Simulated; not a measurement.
# Single-point calculation of CH$_{5}$AlBF

The run: single-point calculation of CH$_{5}$AlBF. Method and program: RKS PBE-D4/def2-TZVPP.

The geometry comes from this level: PBE0-D4/def2-TZVP.

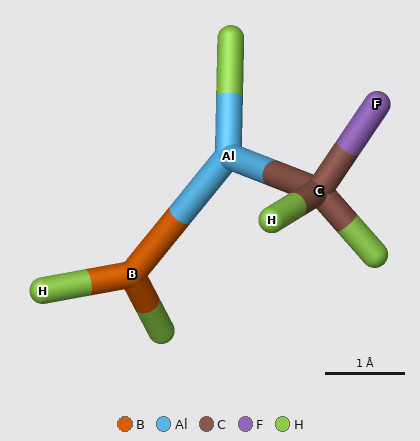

*The input geometry (stick view, seen at a tilt). Sticks mark near contacts.*

### The input
```yaml
crystal:
  periodic: [false, false, false]
  atoms:
    - {symbol: B, position_ang: [-0.605127, 1.939765, 0.077809]}
    - {symbol: Al, position_ang: [0.693600, 0.267364, 0.199480]}
    - {symbol: C, position_ang: [-0.013645, -1.554224, -0.183460]}
    - {symbol: F, position_ang: [0.966770, -2.543131, -0.059411]}
    - {symbol: H, position_ang: [-0.765679, 2.568842, -0.931815]}
    - {symbol: H, position_ang: [-1.238148, 2.343473, 1.014380]}
    - {symbol: H, position_ang: [2.228479, 0.419964, 0.590048]}
    - {symbol: H, position_ang: [-0.838820, -1.818915, 0.491820]}
    - {symbol: H, position_ang: [-0.427429, -1.623139, -1.198850]}
basis:
  gaussian: {orbitals: def2-TZVPP}
hamiltonian: {xc: pbe, dispersion: d4}
```

Machine: 2 threads of Arm Neoverse V2, 23 GiB of memory available, shared host.

Launched with:
```bash
dft run in.yaml --threads 2 --pin off --events-out ev --progress --plain --max-ram 4352MiB
```

### The program's output
```
Functional definition: PBE
  name "PBE"
  cite "Perdew, Burke & Ernzerhof, Phys. Rev. Lett. 77, 3865 (1996) doi:10.1103/PhysRevLett.77.3865"
  parent pbe
  parameter kappa = 0.804
  parameter beta = 0.06672455060314922
  exchange = pbe_x(kappa = kappa, mu = beta*pi^2/3)
  correlation = pbe_c(beta = beta)
1069 factors; their error is unknown
mean field evaluation 1: about -11092.2586 eV, gradient 5.2e1 eV
mean field evaluation 2: about -11084.4078 eV, gradient 7.2e1 eV
mean field evaluation 4: about -11099.2760 eV, gradient 4.5e0 eV
mean field evaluation 8: about -11099.3446 eV, gradient 1.8e-1 eV
mean field evaluation 16: about -11099.3245 eV, gradient 1.8e-4 eV
mean field -11099.32446799 eV, -407.8926508062 hartree, gradient 5.5e-5 eV, S^2 0.000000; 0 other end points of the search recorded, 0 dependent functions left out
reference -11099.32451709 eV, -407.8926526107 hartree; 19, 19 occupied and 186, 186 virtual orbitals, 1069 factors
Total energy: -11099.45047624 eV, -407.8972815239 hartree
```

### Key numbers

| quantity | value |
| --- | --- |
| outcome | converged |
| total energy | −11099.4505 eV |
| mean-field energy | −11099.3245 eV |
| dispersion energy | −0.1260 eV |
| SCF solution under orbital rotations | stable |
| wall time | 2.1 s (CPU time 3.9 s) |
| peak memory | 0.21 GiB |
